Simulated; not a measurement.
# One crystal, many levels of theory: Zr3N4 (R-3m), part 2 of 2

Aim: the gap of Zr3N4 (R-3m) at several levels of theory on one structure, with the time that each takes.

Density functionals, hybrids and G0W0, plane waves, PAW. Known limits of the many-body steps: finite bands, screening cutoff and k mesh; no spin-orbit coupling in G0W0.

So far. Step 5 (PBE0 on the 6×6×6 mesh): Over mesh and listed points the gap is 2.616 eV, from k = Γ to k = (0.500, 0.000, 0.500). The least direct gap found is 2.763 eV, at k = Γ. PBE0 against HSE06: 2.616 − 1.924 = +0.692 eV, with the same mesh, files and cutoff, and both edges at the same k points. The program's warnings for this run: metallic iterate.

In doubt: masses and optical values from hybrid runs of this build are listed as unsure (steps 7, 8), which bears on the screening that GW takes from such a start.

**7. G0W0@HSE06, 6×6×6 mesh, 317 empty bands, screening to 138 eV, PAW set soft_1 files**

This step: G0W0 on HSE06, plane waves, PAW; PAW set soft_1.

Input file input.yaml:

```yaml
crystal:
  lattice:
    - [1.7177219876, 0.9917272519, 8.4506936434]
    - [-1.7177219876, 0.9917272519, 8.4506936434]
    - [0.0, -1.9834545038, 8.4506936434]
  atoms:
    - { symbol: Zr, position: [0.22195289, 0.22195289, 0.22195289] }
    - { symbol: Zr, position: [0.77804711, 0.77804711, 0.77804711] }
    - { symbol: Zr, position: [0.0, 0.0, 0.0] }
    - { symbol: "N", position: [0.62178125, 0.62178125, 0.62178125] }
    - { symbol: "N", position: [0.86793999, 0.86793999, 0.86793999] }
    - { symbol: "N", position: [0.13206001, 0.13206001, 0.13206001] }
    - { symbol: "N", position: [0.37821875, 0.37821875, 0.37821875] }
kpoints:
  mp_grid: { grid: [6, 6, 6] }
hamiltonian:
  xc: hse06
  pseudopotentials: { kind: paw, paw: { folder: soft_1 } }
scf:
  occupations: { method: fixed }
gw:
  n_empty_bands: 317
  ecut_chi: 138
  qp_bands: [v2, c2]
  qp_kpoints: band_edges
  screening: { model: contour_deformation }
```

Started as:

```
> dft run input.yaml --threads 4 --pin off --max-ram 138240MiB --backend cuda --events-out ev --progress --plain --runs-dir out --devices 1 --max-vram 26GiB
```

Numbers of over 12 decimals in the logs are rounded to 6 here.

Log:

```text
GPUs: using 1 of 1 available (devices: 1).
[...]
GPU FFT provider: cuFFT
GPU libraries: cuBLAS 13.8.2, cuFFT 12.4.0, cuSOLVER 12.3.4
Crystal: 7 atoms, lattice volume = 86.375 Å³
Basis set: ecut = 420 eV, 1709 PW (Γ)
Bands: 35, of which v1, the nominal top of the filled ones, is band 28 counted from 1 (27 counted from 0)
Symmetry: 12 space group operations
[...]
k-points: 32 of 216
[...]
1    29     16.0281   -10.2969    -4.5948   -15.0703  0.8053    16.2069    16.2065  root
     1    30     16.7586   -10.9175    -4.8631   -15.9998  0.7974    16.9782    16.9777  root
[...]
31    27     12.5603   -20.5826     2.5251   -18.2753  0.7773    12.7778    12.7782  root
    31    28     13.0623   -20.5536     2.4018   -18.4133  0.7778    13.3232    13.3239  root
    31    29     16.1313   -10.4061    -4.9491   -15.5566  0.8038    16.3332    16.3328  root
    31    30     16.1313   -10.4061    -4.9491   -15.5566  0.8038    16.3332    16.3328  root
[key lines of the parts left out:]
Free energy (F): -14104.978817 eV
Fermi energy:    13.810943 eV
```

Elapsed: 2.9 min, on 1 × NVIDIA H100 80GB HBM3 (shared by 3 runs) with 4 threads of AMD EPYC 7R13 (Zen 3), shared host; peak memory 3.1 GiB.

Numbers from this step:

```yaml
bands_summed: 345
rpa_eps_infinity_on_this_mesh_eigenvalues: 6.856, 8.099, 8.099
plane_waves_in_the_screening_matrix: 329
g0w0_gap_over_the_corrected_points: 1.820 eV
k_of_the_valence_top: 0, 0, 0
k_of_the_conduction_bottom: 0, -0.5, -0.5
starting_gap_on_the_mesh: 1.924 eV
z_at_the_valence_top: 0.7803
z_at_the_conduction_bottom: 0.8045
least_direct_g0w0_gap_over_the_corrected_points: 1.988 eV
```

Over 22 of 32 irreducible mesh points the G0W0 gap is 1.820 eV, from k = Γ to k = (0.000, -0.500, -0.500). The HSE06 gap of this run on the mesh is 1.924 eV. The two states that bound the G0W0 gap lie that far apart at the start, so the correction of the gap is 1.820 − 1.924 = −0.104 eV. G0W0@HSE06 against G0W0@LDA with 345 bands (a further run, in the table below): 1.820 − 1.635 = +0.185 eV, with the same mesh, files and cutoffs, and both edges at the same k points. The program's warnings for this run: metallic iterate.

**8. G0W0@PBE0, 6×6×6 mesh, 317 empty bands, screening to 138 eV, PAW set soft_1 files**

This step: G0W0 on PBE0, plane waves, PAW; PAW set soft_1.

input.yaml: that of step 7 with these lines changed.

```diff
@@ -16,3 +16,3 @@
 hamiltonian:
-  xc: hse06
+  xc: pbe0
   pseudopotentials: { kind: paw, paw: { folder: soft_1 } }
```

Log:

```text
GPUs: using 1 of 1 available (devices: 1).
[...]
GPU FFT provider: cuFFT
GPU libraries: cuBLAS 13.8.2, cuFFT 12.4.0, cuSOLVER 12.3.4
Crystal: 7 atoms, lattice volume = 86.375 Å³
Basis set: ecut = 420 eV, 1709 PW (Γ)
Bands: 35, of which v1, the nominal top of the filled ones, is band 28 counted from 1 (27 counted from 0)
Symmetry: 12 space group operations
[...]
k-points: 32 of 216
[...]
1    29     16.3811   -10.2606    -4.5006   -14.6811  0.8170    16.3011    16.3010  root
     1    30     17.1260   -10.8761    -4.7623   -15.5964  0.8098    17.0841    17.0841  root
[...]
31    27     12.2198   -20.5975     2.4417   -18.6310  0.7900    12.6933    12.6950  root
    31    28     12.7108   -20.5890     2.3325   -18.7959  0.7908    13.2481    13.2503  root
    31    29     16.4866   -10.3847    -4.8400   -15.1729  0.8157    16.4348    16.4347  root
    31    30     16.4866   -10.3847    -4.8400   -15.1729  0.8157    16.4348    16.4347  root
[key lines of the parts left out:]
Free energy (F): -14104.376320 eV
Fermi energy:    13.474104 eV
```

The job ended after 2.3 min (1 × NVIDIA H100 80GB HBM3 (shared by 3 runs) with 4 threads; peak memory 3 GiB; 4.4 min of CPU time).

This step gave:

```yaml
bands_summed: 345
rpa_eps_infinity_on_this_mesh_eigenvalues: 6.208, 7.275, 7.275
plane_waves_in_the_screening_matrix: 329
g0w0_gap_over_the_corrected_points: 1.977 eV
k_of_the_valence_top: 0, 0, 0
k_of_the_conduction_bottom: 0, -0.5, -0.5
starting_gap_on_the_mesh: 2.616 eV
z_at_the_valence_top: 0.7926
z_at_the_conduction_bottom: 0.8164
least_direct_g0w0_gap_over_the_corrected_points: 2.155 eV
```

Over 22 of 32 irreducible mesh points the G0W0 gap is 1.977 eV, from k = Γ to k = (0.000, -0.500, -0.500). The PBE0 gap of this run on the mesh is 2.616 eV. The two states that bound the G0W0 gap lie that far apart at the start, so the correction of the gap is 1.977 − 2.616 = −0.639 eV. G0W0@PBE0 against G0W0@HSE06 with 345 bands: 1.977 − 1.820 = +0.157 eV, with the same mesh, files and cutoffs, and both edges at the same k points. The program's warnings for this run: coarse exchange mesh; metallic iterate.

**9. The ladder**

Each gap is the least one over the points named; times are wall times on shared hosts, not benchmarks. A G0W0 time includes the run's own self-consistent start. Runs with listed points see these and the mesh alone, so an edge that moves elsewhere is missed. Rows marked * are further runs, not shown as steps, whose inputs differ from the G0W0 step on the same start in the columns given; solver thresholds can differ too. Symmetry makes (0.500, 0.000, 0.500) and (0.000, -0.500, -0.500) one point.

```tsv
level	mesh	files, cutoff	bands summed, screening	points	gap (eV)	valence top	conduction bottom	least direct gap (eV)	time
LDA	8×8×8	soft_1 PAW, 420 eV	-	mesh and path	1.038	Γ	(0.500, 0.000, 0.500)	1.100	9.7 s
LDA+SOC	8×8×8	soft_1 PAW, 420 eV	-	mesh and listed points	1.039	Γ	(0.500, 0.000, 0.500)	1.091	16 s
HSE06	6×6×6	soft_1 PAW, 420 eV	-	mesh and listed points	1.924	Γ	(0.500, 0.000, 0.500)	2.077	32 s
PBE0	6×6×6	soft_1 PAW, 420 eV	-	mesh and listed points	2.616	Γ	(0.500, 0.000, 0.500)	2.763	33 s
G0W0@LDA*	6×6×6	soft_1 PAW, 420 eV	140, 69 eV	24 of 32 irreducible mesh points	1.465	Γ	(0.000, -0.500, -0.500)	1.623	40 s
G0W0@LDA*	6×6×6	soft_1 PAW, 420 eV	345, 138 eV	24 of 32 irreducible mesh points	1.635	Γ	(0.000, -0.500, -0.500)	1.820	1.7 min
G0W0@LDA	6×6×6	soft_1 PAW, 420 eV	712, 230 eV	24 of 32 irreducible mesh points	1.725	Γ	(0.000, -0.500, -0.500)	1.931	5.4 min
G0W0@LDA*	4×4×4	soft_1 PAW, 420 eV	345, 138 eV	11 of 13 irreducible mesh points	1.606	Γ	(0.000, -0.500, -0.500)	1.792	25 s
G0W0@HSE06	6×6×6	soft_1 PAW, 420 eV	345, 138 eV	22 of 32 irreducible mesh points	1.820	Γ	(0.000, -0.500, -0.500)	1.988	2.9 min
G0W0@PBE0	6×6×6	soft_1 PAW, 420 eV	345, 138 eV	22 of 32 irreducible mesh points	1.977	Γ	(0.000, -0.500, -0.500)	2.155	2.3 min
```

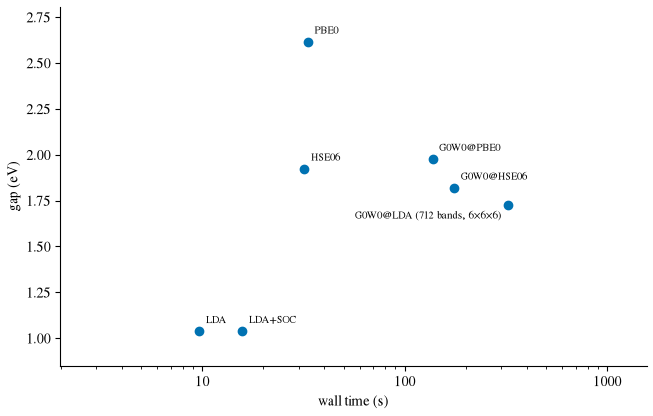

Gap against wall time for the runs shown as steps.

**10. Results**

```json
{
 "LDA, over mesh and path": "1.038 eV",
 "LDA+SOC, over mesh and listed points": "1.039 eV",
 "HSE06, over mesh and listed points": "1.924 eV",
 "PBE0, over mesh and listed points": "2.616 eV",
 "G0W0@LDA (712 bands, 6×6×6), over 24 of 32 irreducible mesh points": "1.725 eV",
 "G0W0@HSE06, over 22 of 32 irreducible mesh points": "1.820 eV",
 "G0W0@PBE0, over 22 of 32 irreducible mesh points": "1.977 eV",
 "known limits": "finite bands, screening cutoff and k mesh; no spin-orbit coupling in G0W0"
}
```

In words: The rows run from 1.038 eV (LDA) to 2.616 eV (PBE0). They differ in mesh, bands and screening cutoff of G0W0 and the points over which the gap was sought as well as in level, so only pairs that share these are like for like. LDA+SOC against LDA: 1.039 − 1.038 = +0.001 eV, with the same mesh, set of files (read in its fully relativistic form for the spin-orbit run) and cutoff, and both edges at the same k points. The spin-orbit run sees mesh and listed points alone, so its gap is an upper bound: the coupling can move an edge off these points, and the change over the zone, its sign included where it is small, is not known. PBE0 against HSE06: 2.616 − 1.924 = +0.692 eV, with the same mesh, files and cutoff, and both edges at the same k points. G0W0@HSE06 against G0W0@LDA with 345 bands: 1.820 − 1.635 = +0.185 eV, with the same mesh, files and cutoffs, and both edges at the same k points. G0W0@PBE0 against G0W0@HSE06 with 345 bands: 1.977 − 1.820 = +0.157 eV, with the same mesh, files and cutoffs, and both edges at the same k points. G0W0@LDA (712 bands, 6×6×6) moves the gap of its own start on the mesh by 1.725 − 1.038 = +0.687 eV, between the same two levels. Both edges that LDA shows over mesh and path lie at k points where levels were corrected. Levels at other points were not corrected, so a lower G0W0 gap elsewhere in the zone is not ruled out. G0W0@HSE06 moves the gap of its own start on the mesh by 1.820 − 1.924 = −0.104 eV, between the same two levels. Both edges that HSE06 shows over mesh and listed points lie at k points where levels were corrected. Levels at other points were not corrected, so a lower G0W0 gap elsewhere in the zone is not ruled out. G0W0@PBE0 moves the gap of its own start on the mesh by 1.977 − 2.616 = −0.639 eV, between the same two levels. Both edges that PBE0 shows over mesh and listed points lie at k points where levels were corrected. Levels at other points were not corrected, so a lower G0W0 gap elsewhere in the zone is not ruled out. What spin-orbit coupling does to the G0W0 levels was not computed, so no sum with the G0W0 gap is formed. For G0W0@LDA: from 140 bands and 69 eV to 712 bands and 230 eV the gap moves by 1.725 − 1.465 = +0.260 eV (rung by rung 1.465, 1.635, 1.725 eV); bands and screening cutoff rise together, so their parts are not told apart. A line in one over the bands through the two highest rungs gives 1.725 + (1.725 − 1.635) × 345 / (712 − 345) = 1.810 eV, and through the pair below 1.635 + (1.635 − 1.465) × 140 / (345 − 140) = 1.751 eV. The two differ by 0.059 eV, not under the 0.030 eV asked, so the law does not hold well over these rungs and the limit is not known. The other G0W0 rows are shown at one basis each (345 bands), so their distance from the limit is not known here. With the 4×4×4 mesh in place of the 6×6×6 mesh and all else as in the G0W0@LDA row with 345 bands, the gap differs by 1.606 − 1.635 = −0.029 eV, and that of the start by 1.029 − 1.038 = −0.009 eV. For G0W0@HSE06: the program's warnings for this run: metallic iterate. For G0W0@PBE0: the program's warnings for this run: coarse exchange mesh; metallic iterate. The G0W0 runs are scalar-relativistic. G0W0@LDA runs of this series with other atomic data on the same mesh, not shown as steps, give 1.637 eV (hard PAW, 870 eV, 345 bands, screening to 138 eV; the table's row with the same empty bands and screening cutoff has 1.635 eV); where bands and cutoffs differ too, the part of the files is not isolated.

[Paths, hosts, dates, memory and timing lines, banners, echoed tables and standing remarks are left out of the program output.]

[Logs are printed without paths, hosts, clocks, repeated set-up lines and the standing remarks that a program may print on its own settings, such as how far it seeks lower states.]

[Runs of the session that timed out or met a known fault of the program may be left out.]

[Cells called generated may have been cut or substituted from an entry of the Crystallography Open Database or the Materials Project.]

[Hosts, paths, dates, database ids (printed as entryN), source tags and the programs' standing remarks are cut or masked in the printed files.]

[Where an RPA ε∞ is given, it is that of the G0W0 mesh and is not shown converged in it. Names of k-points follow the symmetry that the program found, which can be lower than the space group named. Band edges on a path are those of the sampled points; other points can move an edge, and change direct to indirect where valleys lie close.]

[Hybrid gaps are those of their k-mesh and are not shown converged in it.]
